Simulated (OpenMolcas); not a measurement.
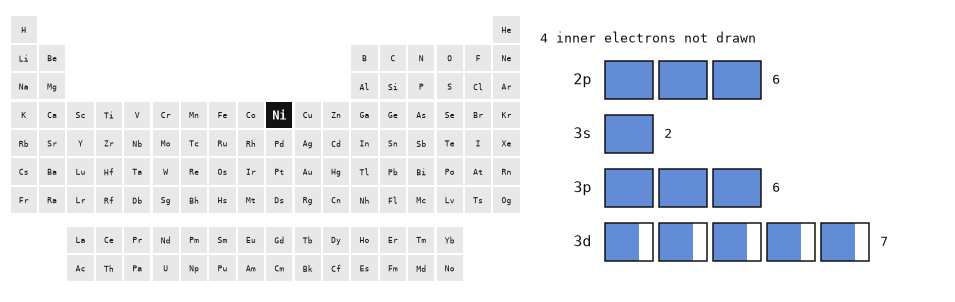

Figure 1. Left, the place of nickel in the periodic table; right, the outer shells of the leading configuration of the lowest level: a box for each of the 2l + 1 orbitals, shaded by the share of the shell that is filled, with the electron count at the right.

Ni³⁺: multiconfigurational calculation (part 1 of 2)

Ni³⁺, among 2 point charges of −3 e at 1.74 Å, linear (D∞h), whose field is part of the energies. Computed at this level: state-averaged CASSCF, active space 7 electrons in the shell 3d, basis ANO-RCC-VDZP, DKH2 scalar Hamiltonian, spin-orbit coupling by RASSI with atomic mean-field integrals (OpenMolcas).

**The input**
```
&GATEWAY
Coord
1

Ni 0.0 0.0 0.0
Basis=ANO-RCC-VDZP
Group=XYZ
NoMove
AngMom=0.0 0.0 0.0
AMFI
XField
1 Angstrom 0
0.000000 0.000000 1.740000 -3.000000
&SEWARD
&RASSCF
FileOrb=start.orb
Symmetry=1
Spin=4
nActEl=7 0 0
Inactive=3 6
Ras2=5 0
CIRoot=10 10 1
SDav=10
CIMx=300
Iter=120 100
PrWF=0.3
OrbListing=Nothing
MaxOrb=0
>>> COPY $Project.JobIph JOB001
&RASSCF
FileOrb=start.orb
Symmetry=1
Spin=2
nActEl=7 0 0
Inactive=3 6
Ras2=5 0
CIRoot=40 40 1
SDav=40
CIMx=300
Iter=120 100
PrWF=0.3
OrbListing=Nothing
MaxOrb=0
>>> COPY $Project.JobIph JOB002
&RASSI
NrOfJobIphs=2 10 40
1 2 3 4 5 6 7 8 9 10
1 2 3 4 5 6 7 8 9 10 11 12 13 14 15 16 17 18 19 20 21 22 23 24 25 26 27
28 29 30 31 32 33 34 35 36 37 38 39 40
IphNames
JOB001
JOB002
EJob
SpinOrbit
DIPRint=1.0
SOCoupling=1000.0
Subsets=2
Property=9
'ANGMOM' 1 'ANGMOM' 2 'ANGMOM' 3 'MLTPL  1' 1 'MLTPL  1' 2 'MLTPL  1' 3
'AMFI' 1 'AMFI' 2 'AMFI' 3
SOProperty=3
'ANGMOM' 1 'ANGMOM' 2 'ANGMOM' 3
```

The file start.orb holds starting orbitals from an earlier step. A driver script formed the levels outside the program, from RASSI's spin-orbit matrix and the active-space energies, averaged over the components of each term or state.

Launched with:
```bash
OMP_NUM_THREADS=1 MOLCAS_MEM=1689 MOLCAS_PROJECT=a pymolcas a.inp > a.log  # once for each step of the input, in one work folder
```

**Log (extracts)**
```
--- SEWARD ---
Basis set label: NI.ANO-RCC...5S4P2D1F.

      Electronic valence basis set:
      ------------------
      Associated Effective Charge  28.000000 au
      Associated Actual Charge     28.000000 au
      Nuclear Model: Point charge

      Shell  nPrim  nBasis  Cartesian Spherical Contaminant
         s      21       5        X
         p      15       4        X
         d      10       2                 X
         f       6       1                 X
                  Relativistic Douglas-Kroll-Hess integrals:
                    - DKH order of Hamiltonian: 2
                    - DKH order of Properties : 0
                  Atomic mean-field integrals
--- RASSCF ---
Wave function specifications:
      -----------------------------

      Number of closed shell electrons          18
      Number of electrons in active shells       7
      Max number of holes in RAS1 space          0
      Max nr of electrons in RAS3 space          0
      Number of inactive orbitals                9
      Number of active orbitals                  5
      Number of secondary orbitals              20
      Spin quantum number                      1.5
      State symmetry                             1
Orbital specifications:
      -----------------------

      Symmetry species                           1   2
                                                ag  au
      Frozen orbitals                            0   0
      Inactive orbitals                          3   6
      Active orbitals                            5   0
      RAS1 orbitals                              0   0
      RAS2 orbitals                              5   0
      RAS3 orbitals                              0   0
      Secondary orbitals                         7  13
      Deleted orbitals                           0   0
      Number of basis functions                 15  19
      Number of CSFs                            10
      Number of root(s) required                10
      Iter CI   SX   CI       RASSCF       Energy    max ROT     max BLB   max BLB  Level Ln srch  Step   QN
          iter iter root      energy       change     param      element    value   shift minimum  type update
 Nr of preliminary CI iterations:   1
      Total energies have been shifted. Add                -1000.00 au
        1   1    7    0  -522.01177916    0.00E+00  -1.79E-01*   6  13 1  7.78E-01*  0.00   0.00    SX    NO
        2   1    8    0  -522.34395280   -3.32E-01*  1.04E-01*   5  11 2  4.29E-01*  0.04   0.00    SX    NO
        3   1    7    0  -522.38808664   -4.41E-02* -6.82E-02    6  12 2 -2.49E-01*  0.00   0.00    SX    NO
        4   1    7    0  -522.40895139   -2.09E-02*  5.39E-02    5  11 2  1.96E-01*  0.00   0.00    SX    NO
        5   1    7    0  -522.41654069   -7.59E-03*  2.20E-02    6  12 2 -1.60E-01*  0.00   0.54    LS   YES
        6   1    6    0  -522.43624120   -1.97E-02* -4.69E-03    5  12 1  1.48E-02*  0.00   1.12    QN   YES
        7   1    6    0  -522.43647665   -2.35E-04*  6.35E-04    5  11 2  1.30E-03*  0.00   0.95    QN   YES
        8   1    5    0  -522.43647774   -1.09E-06* -1.09E-04    4  10 2  1.25E-04*  0.00   0.99    QN   YES
        9   1    4    0  -522.43647776   -2.07E-08* -1.04E-05    7  14 1  2.41E-05   0.00   1.02    QN   YES
       10   1    3    0  -522.43647776   -6.24E-10   2.25E-06    6  12 2 -3.25E-06   0.00   1.09    QN   YES
      Convergence after 10 iterations
       11   1    3    0  -522.43647776   -1.16E-11   2.25E-06    5  11 2 -4.53E-07   0.00   1.09    QN   YES
      Natural orbitals and occupation numbers for root  1
      sym 1:   1.871219   1.128781   1.000000   1.128781   1.871219
      Natural orbitals and occupation numbers for root  2
      sym 1:   1.500000   1.500000   1.000000   1.500000   1.500000
      Natural orbitals and occupation numbers for root  3
      sym 1:   1.500000   1.500000   1.000000   1.500000   1.500000
::    RASSCF root number  1 Total energy:  -1522.49914025
::    RASSCF root number  2 Total energy:  -1522.48959542
::    RASSCF root number  3 Total energy:  -1522.48959542
::    RASSCF root number  4 Total energy:  -1522.46811034
::    RASSCF root number  5 Total energy:  -1522.46811034
::    RASSCF root number  6 Total energy:  -1522.46310858
::    RASSCF root number  7 Total energy:  -1522.46310858
::    RASSCF root number  8 Total energy:  -1522.38556614
::    RASSCF root number  9 Total energy:  -1522.31922126
::    RASSCF root number 10 Total energy:  -1522.31922126
--- RASSCF ---
Wave function specifications:
      -----------------------------

      Number of closed shell electrons          18
      Number of electrons in active shells       7
      Max number of holes in RAS1 space          0
      Max nr of electrons in RAS3 space          0
      Number of inactive orbitals                9
      Number of active orbitals                  5
      Number of secondary orbitals              20
      Spin quantum number                      0.5
      State symmetry                             1
Orbital specifications:
      -----------------------

      Symmetry species                           1   2
                                                ag  au
      Frozen orbitals                            0   0
      Inactive orbitals                          3   6
      Active orbitals                            5   0
      RAS1 orbitals                              0   0
      RAS2 orbitals                              5   0
      RAS3 orbitals                              0   0
      Secondary orbitals                         7  13
      Deleted orbitals                           0   0
      Number of basis functions                 15  19
      Number of CSFs                            40
      Number of root(s) required                40
      Iter CI   SX   CI       RASSCF       Energy    max ROT     max BLB   max BLB  Level Ln srch  Step   QN
          iter iter root      energy       change     param      element    value   shift minimum  type update
 Nr of preliminary CI iterations:   1
      Total energies have been shifted. Add                -1000.00 au
        1   1    7    0  -522.29845021    0.00E+00  -7.88E-03    6  13 1 -1.75E-02*  0.00   0.00    SX    NO
        2   1    7    0  -522.29868304   -2.33E-04* -3.56E-03    6  12 2 -1.83E-02*  0.00   0.00    SX    NO
        3   1    7    0  -522.29873757   -5.45E-05*  3.71E-03    6  12 2  1.30E-02*  0.00   0.00    SX    NO
        4   1    7    0  -522.29877327   -3.57E-05*  2.96E-03    6  12 2 -1.17E-02*  0.00   0.00    SX    NO
        5   1    7    0  -522.29880054   -2.73E-05*  1.36E-03    6  12 2  9.98E-03*  0.00   0.54    LS   YES
        6   1    4    0  -522.29887770   -7.72E-05*  3.32E-05    6  13 1 -9.09E-05   0.00   1.01    QN   YES
        7   1    4    0  -522.29887771   -6.86E-09   1.03E-05    6  13 1 -9.56E-06   0.00   1.10    QN   YES
      Convergence after  7 iterations
        8   1    4    0  -522.29887771   -2.14E-10   1.03E-05    6  12 2 -2.22E-06   0.00   1.10    QN   YES
      Natural orbitals and occupation numbers for root  1
      sym 1:   1.866448   1.793219   0.369223   1.162176   1.808936
      Natural orbitals and occupation numbers for root  2
      sym 1:   1.866448   1.162176   0.369223   1.793219   1.808936
      Natural orbitals and occupation numbers for root  3
      sym 1:   1.931329   1.041069   1.055205   1.041069   1.931329
::    RASSCF root number  1 Total energy:  -1522.40687835
::    RASSCF root number  2 Total energy:  -1522.40687835
::    RASSCF root number  3 Total energy:  -1522.40547215
::    RASSCF root number  4 Total energy:  -1522.39824362
::    RASSCF root number  5 Total energy:  -1522.39824362
::    RASSCF root number  6 Total energy:  -1522.39169363
::    RASSCF root number  7 Total energy:  -1522.38983674
::    RASSCF root number  8 Total energy:  -1522.38983674
::    RASSCF root number  9 Total energy:  -1522.38779494
::    RASSCF root number 10 Total energy:  -1522.38779494
::    RASSCF root number 11 Total energy:  -1522.38173520
::    RASSCF root number 12 Total energy:  -1522.38173520
::    RASSCF root number 13 Total energy:  -1522.37191669
::    RASSCF root number 14 Total energy:  -1522.37191669
::    RASSCF root number 15 Total energy:  -1522.35781322
::    RASSCF root number 16 Total energy:  -1522.35781322
::    RASSCF root number 17 Total energy:  -1522.34492345
::    RASSCF root number 18 Total energy:  -1522.34492345
::    RASSCF root number 19 Total energy:  -1522.34338628
::    RASSCF root number 20 Total energy:  -1522.34338628
::    RASSCF root number 21 Total energy:  -1522.32552484
::    RASSCF root number 22 Total energy:  -1522.31708253
::    RASSCF root number 23 Total energy:  -1522.31708253
::    RASSCF root number 24 Total energy:  -1522.30631610
::    RASSCF root number 25 Total energy:  -1522.30283661
::    RASSCF root number 26 Total energy:  -1522.30283661
::    RASSCF root number 27 Total energy:  -1522.26747218
::    RASSCF root number 28 Total energy:  -1522.26747218
::    RASSCF root number 29 Total energy:  -1522.23482879
::    RASSCF root number 30 Total energy:  -1522.23326969
```

(Continued in part 2.) Outcome of the run: converged.

The OpenMolcas run behind this took 10 s (wall time) on one thread of Intel Xeon Platinum 8488C (Sapphire Rapids). The host was shared with other jobs, which can slow a run.
